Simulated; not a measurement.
# CH8BGaSi: one molecule under many settings, part 2 of 2

Gaussian basis; the settings change from run to run. The steps go on from the part before.

## 7. MP2/x2c-TZVPPall

Options: atoms shaken by 0.08 Å, high accuracy.

Input file in.yaml:

```yaml
crystal:
  periodic: [false, false, false]
  atoms:
    - {symbol: B, position_ang: [-0.912063, 3.069402, 0.551639]}
    - {symbol: Ga, position_ang: [0.413179, 1.430173, 0.112273]}
    - {symbol: Si, position_ang: [-0.487032, -0.826135, -0.326227]}
    - {symbol: C, position_ang: [0.901611, -2.205707, -0.274216]}
    - {symbol: H, position_ang: [-1.239661, 3.609639, -0.422437]}
    - {symbol: H, position_ang: [-1.126106, 3.108836, 1.675460]}
    - {symbol: H, position_ang: [2.070745, 1.663794, -0.055786]}
    - {symbol: H, position_ang: [-1.741568, -1.174750, 0.565412]}
    - {symbol: H, position_ang: [-1.036482, -0.996457, -1.843146]}
    - {symbol: H, position_ang: [0.361765, -3.242727, -0.328221]}
    - {symbol: H, position_ang: [1.654630, -2.180423, -0.896052]}
    - {symbol: H, position_ang: [1.331091, -2.339285, 0.905186]}
basis:
  gaussian: {orbitals: x2c-TZVPPall}
hamiltonian: {xc: {name: HF}}
correlation: {method: mp2}
accuracy: high
output: {forces: true}
```

Run with:

```
$ dft run in.yaml --threads 4 --pin off --events-out ev --progress --plain --max-ram 10444MiB
```

What it wrote (excerpt; [...] marks lines left out):

```text
Functional definition: HF
  name "HF"
  cite "Fock, Z. Phys. 61, 126 (1930) doi:10.1007/BF01340294"
  parent pbe
[...]
4597 factors; integrals over basis functions are off by at most 2.5e-8 eV
[...]
mean field -62556.35154896 eV, -2298.9035172061 hartree, gradient 1.7e-8 eV, S^2 0.000000; 0 other end points of the search recorded, 0 dependent functions left out
16 core orbitals not correlated: weight in the atoms' cores, before any rotation towards them, 1.000 or more for the frozen orbitals, at most 0.000 for the correlated occupied ones
reference -62556.35154896 eV, -2298.9035172061 hartree; 16, 16 occupied and 232, 232 virtual orbitals, 4597 factors
second order -17.58115448 eV of doubles, -0.00000000 eV of singles
[...]
Total energy: -62573.93270344 eV, -2299.5496127165 hartree
Relativity: scalar
[...]
Atom 2 at    -0.487032    -0.826135    -0.326227 Å, force    -0.302046    -1.018712    -1.290589 eV/Å
Atom 3 at     0.901611    -2.205707    -0.274216 Å, force    -4.989418    -2.381677     7.404678 eV/Å
Atom 4 at    -1.239661     3.609639    -0.422437 Å, force    -0.681775     0.845994    -0.053270 eV/Å
Atom 5 at    -1.126106     3.108836     1.675460 Å, force    -0.781485     0.817616     0.968063 eV/Å
Atom 6 at     2.070745     1.663794    -0.055786 Å, force    -1.410442    -0.311305     0.176334 eV/Å
Atom 7 at    -1.741568    -1.174750     0.565412 Å, force     1.313109     0.220318    -0.682108 eV/Å
Atom 8 at    -1.036482    -0.996457    -1.843146 Å, force     0.510315     0.503525     1.696227 eV/Å
Atom 9 at     0.361765    -3.242727    -0.328221 Å, force     0.904420     1.856602    -0.359413 eV/Å
Atom 10 at     1.654630    -2.180423    -0.896052 Å, force     3.874998     0.440276    -3.332133 eV/Å
Atom 11 at     1.331091    -2.339285     0.905186 Å, force    -0.933607     0.766558    -3.295905 eV/Å
Dipole moment:    -0.030494     0.128596     0.139214 e Å
```

Run time: 29 s. Hardware: 4 threads of INTEL XEON PLATINUM 8581C at 2.30GHz, shared host; peak memory 2.1 GiB.

Largest force 9.241 eV/Å, dipole 0.92 D.

## 8. SPW92/def2-SVPD

Options: finite nuclei.

Input file in.yaml:

```yaml
crystal:
  periodic: [false, false, false]
  atoms:
    - {symbol: B, position_ang: [-0.833904, 2.959587, 0.527461]}
    - {symbol: Ga, position_ang: [0.382938, 1.352087, 0.107117]}
    - {symbol: Si, position_ang: [-0.472409, -0.877797, -0.308235]}
    - {symbol: C, position_ang: [0.818486, -2.237795, -0.163211]}
    - {symbol: H, position_ang: [-1.314897, 3.639802, -0.334684]}
    - {symbol: H, position_ang: [-1.136506, 3.249316, 1.650945]}
    - {symbol: H, position_ang: [1.951981, 1.520019, 0.009873]}
    - {symbol: H, position_ang: [-1.617239, -1.179055, 0.602119]}
    - {symbol: H, position_ang: [-1.037725, -0.877537, -1.693170]}
    - {symbol: H, position_ang: [0.386980, -3.212578, -0.401846]}
    - {symbol: H, position_ang: [1.649756, -2.052776, -0.846849]}
    - {symbol: H, position_ang: [1.222540, -2.283273, 0.850489]}
basis:
  gaussian: {orbitals: def2-SVPD, nuclear_model: gaussian}
hamiltonian: {xc: {name: SPW92}}
output: {forces: true}
```

Launched as before.

What it wrote (excerpt; [...] marks lines left out):

```text
Functional definition: SPW92
  name "SPW92"
  cite "Dirac, Proc. Camb. Phil. Soc. 26, 376 (1930) doi:10.1017/S0305004100016108"
  cite "Slater, Phys. Rev. 81, 385 (1951) doi:10.1103/PhysRev.81.385"
  cite "Perdew & Wang, Phys. Rev. B 45, 13244 (1992) doi:10.1103/PhysRevB.45.13244"
[...]
1483 factors; their error is unknown
[...]
mean field -61953.63376543 eV, -2276.7540471982 hartree, gradient 7.3e-5 eV, S^2 0.000000; 0 other end points of the search recorded, 0 dependent functions left out
[...]
reference -61953.63381698 eV, -2276.7540490927 hartree; 32, 32 occupied and 134, 134 virtual orbitals, 1483 factors
Total energy: -61953.63381698 eV, -2276.7540490927 hartree
Atom 0 at    -0.833904     2.959587     0.527461 Å, force     0.574385    -0.738836    -0.195051 eV/Å
Atom 1 at     0.382938     1.352087     0.107117 Å, force    -0.374660     0.266757     0.066695 eV/Å
Atom 2 at    -0.472409    -0.877797    -0.308235 Å, force     0.412966     0.180866     0.130823 eV/Å
Atom 3 at     0.818486    -2.237795    -0.163211 Å, force    -0.376485     0.435406    -0.036289 eV/Å
Atom 4 at    -1.314897     3.639802    -0.334684 Å, force    -0.175902     0.246675    -0.377174 eV/Å
Atom 5 at    -1.136506     3.249316     1.650945 Å, force    -0.099839     0.080054     0.466126 eV/Å
Atom 6 at     1.951981     1.520019     0.009873 Å, force    -0.026854    -0.049383    -0.005823 eV/Å
Atom 7 at    -1.617239    -1.179055     0.602119 Å, force    -0.220423    -0.036990     0.179845 eV/Å
Atom 8 at    -1.037725    -0.877537    -1.693170 Å, force    -0.101955     0.030641    -0.267847 eV/Å
Atom 9 at     0.386980    -3.212578    -0.401846 Å, force    -0.242473    -0.493895    -0.126282 eV/Å
Atom 10 at     1.649756    -2.052776    -0.846849 Å, force     0.426511     0.099798    -0.352037 eV/Å
Atom 11 at     1.222540    -2.283273     0.850489 Å, force     0.204729    -0.021092     0.517015 eV/Å
Dipole moment:     0.084791    -0.140148     0.017155 e Å
```

It took 0.85 s on 4 threads of INTEL XEON PLATINUM 8581C at 2.30GHz, shared host.

Largest force 0.956 eV/Å, dipole 0.79 D.

## 9. CCSD(T)/def2-TZVP

Set apart from the defaults: 4 DIIS vectors, high accuracy.

in.yaml: that of step 8 with these lines changed.

```diff
@@ -16,4 +16,5 @@
 basis:
-  gaussian: {orbitals: def2-SVPD, nuclear_model: gaussian}
-hamiltonian: {xc: {name: SPW92}}
-output: {forces: true}
+  gaussian: {orbitals: def2-TZVP}
+hamiltonian: {xc: {name: HF}}
+correlation: {method: ccsd_t, diis_vectors: 4}
+accuracy: high
```

The command is unchanged.

What it wrote (excerpt; [...] marks lines left out):

```text
Functional definition: HF
  name "HF"
  cite "Fock, Z. Phys. 61, 126 (1930) doi:10.1007/BF01340294"
  parent pbe
[...]
3578 factors; integrals over basis functions are off by at most 2.9e-8 eV
[...]
mean field -62025.14615213 eV, -2279.3820789365 hartree, gradient 1.2e-8 eV, S^2 0.000000; 0 other end points of the search recorded, 0 dependent functions left out
16 core orbitals not correlated: weight in the atoms' cores, before any rotation towards them, 1.000 or more for the frozen orbitals, at most 0.000 for the correlated occupied ones
reference -62025.14615213 eV, -2279.3820789365 hartree; 16, 16 occupied and 163, 163 virtual orbitals, 3578 factors
second order -16.65319829 eV of doubles, -0.00000000 eV of singles
cycle   1  -17.47909200 eV  change   -8.3e-1 eV  update   1.1e-1
[...]
cycle  26  -18.22604575 eV  change   -1.2e-9 eV  update   2.7e-9
perturbative correction -0.67449295 eV, -0.0247871588 hartree
Total energy: -62044.04669083 eV, -2280.0766609227 hartree
```

Wall time 66 s (4 threads of INTEL XEON PLATINUM 8581C at 2.30GHz, shared host); peak memory 5.1 GiB.

T1 0.014.

## 10. r2SCAN0/def2-mTZVP

Set apart from the defaults: charge -1, multiplicity 2.

in.yaml: that of step 9 with these lines changed.

```diff
@@ -16,5 +16,6 @@
 basis:
-  gaussian: {orbitals: def2-TZVP}
-hamiltonian: {xc: {name: HF}}
-correlation: {method: ccsd_t, diis_vectors: 4}
-accuracy: high
+  gaussian: {orbitals: def2-mTZVP}
+total_charge: -1
+magnetization: {spin_polarized: true, initial_magnetization: 1}
+hamiltonian: {xc: {name: r2SCAN0}}
+output: {forces: true}
```

Launched as before.

What it wrote (excerpt; [...] marks lines left out):

```text
Functional definition: r2SCAN0
  name "r2SCAN0"
  cite "Bursch, Neugebauer, Ehlert & Grimme, J. Chem. Phys. 156, 134105 (2022) doi:10.1063/5.0086040"
  cite "Furness, Kaplan, Ning, Perdew & Sun, J. Phys. Chem. Lett. 11, 8208 (2020) doi:10.1021/acs.jpclett.0c02405"
  cite "Furness, Kaplan, Ning, Perdew & Sun, J. Phys. Chem. Lett. 11, 9248 (2020) doi:10.1021/acs.jpclett.0c03077"
  parent r2scan
[...]
1152 factors; integrals over basis functions are off by at most 1.1e-3 eV
[...]
mean field -62095.93126666 eV, -2281.9833839159 hartree, gradient 1.7e-6 eV, S^2 0.756629; 3 other end points of the search recorded, 0 dependent functions left out
[...]
reference -62095.93128260 eV, -2281.9833845017 hartree; 33, 32 occupied and 87, 88 virtual orbitals, 1152 factors
Total energy: -62095.93128260 eV, -2281.9833845017 hartree
[...]
Atom 2 at    -0.472409    -0.877797    -0.308235 Å, force     0.359883     0.691860     0.154093 eV/Å
Atom 3 at     0.818486    -2.237795    -0.163211 Å, force    -0.120507    -0.628831    -0.132482 eV/Å
Atom 4 at    -1.314897     3.639802    -0.334684 Å, force    -0.023820     0.108597    -0.240218 eV/Å
Atom 5 at    -1.136506     3.249316     1.650945 Å, force    -0.053711    -0.049905     0.263266 eV/Å
Atom 6 at     1.951981     1.520019     0.009873 Å, force     0.567391    -0.382721    -0.152237 eV/Å
Atom 7 at    -1.617239    -1.179055     0.602119 Å, force    -0.033682    -0.196449    -0.042794 eV/Å
Atom 8 at    -1.037725    -0.877537    -1.693170 Å, force    -0.073135    -0.230429    -0.064912 eV/Å
Atom 9 at     0.386980    -3.212578    -0.401846 Å, force     0.220210    -0.110168     0.045764 eV/Å
Atom 10 at     1.649756    -2.052776    -0.846849 Å, force    -0.090668    -0.006046     0.096787 eV/Å
Atom 11 at     1.222540    -2.283273     0.850489 Å, force    -0.034495     0.020534    -0.121388 eV/Å
Dipole moment:     0.650284    -1.589612    -0.272014 e Å
```

It took 7.5 s on 4 threads of INTEL XEON PLATINUM 8581C at 2.30GHz, shared host.

Largest force 1.375 eV/Å, ⟨S²⟩ 0.757.

## 11. All runs side by side

```csv
level,charge,multiplicity,geometry,functions,energy (eV),time
B2GP-PLYP/cc-pVTZ-DK,0,3,relaxed,249,-62608.873,18 s
r2SCAN/def2-TZVPP,0,3,relaxed,264,-62091.604,9.5 s
r2SCANh/6-31G*,0,1,relaxed,100,-62087.328,7.5 s
PBE0/pcseg-2,0,1,relaxed,249,-62087.505,2.9 s
r2SCANh/def2-SVP,0,1,scaled,118,-62083.092,1.8 s
MP2/x2c-TZVPPall,0,1,shaken,264,-62573.933,29 s
SPW92/def2-SVPD,0,1,relaxed,166,-61953.634,0.85 s
CCSD(T)/def2-TZVP,0,1,relaxed,195,-62044.047,66 s
r2SCAN0/def2-mTZVP,-1,2,relaxed,120,-62095.931,7.5 s
```

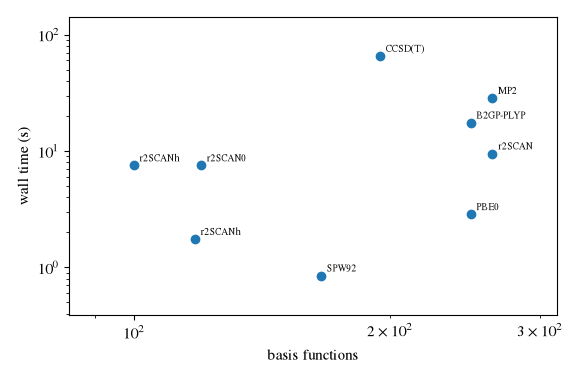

Wall time against the number of basis functions (shared host).

## 12. Outcome

The summary covers parts 1 to 2.

| quantity | value |
| --- | --- |
| runs | 9 |
| quickest | SPW92/def2-SVPD, 0.85 s |
| slowest | CCSD(T)/def2-TZVP, 66 s |
| spread of total energies, same state and geometry | 133.9 eV |
| dipole, same state and geometry | 0.50 to 0.79 D |

**Reading.** CCSD(T)/def2-TZVP took 77 times as long as SPW92/def2-SVPD. The jobs differ in tasks and options as well as level. The totals spread over 134 eV; they can't be compared across methods or bases. At the PBE0-D4/def2-TZVP geometry and in the same state, the sound runs without point charges leave forces up to 0.96 eV/Å (SPW92/def2-SVPD), against 9.2 eV/Å where the atoms were moved. At that geometry and state the dipole changes by 59 % between the lowest and highest value.

Hardware for the timed runs behind this: 4 threads of Intel Xeon Platinum 8581C. The machines were shared, and the program was a development build.
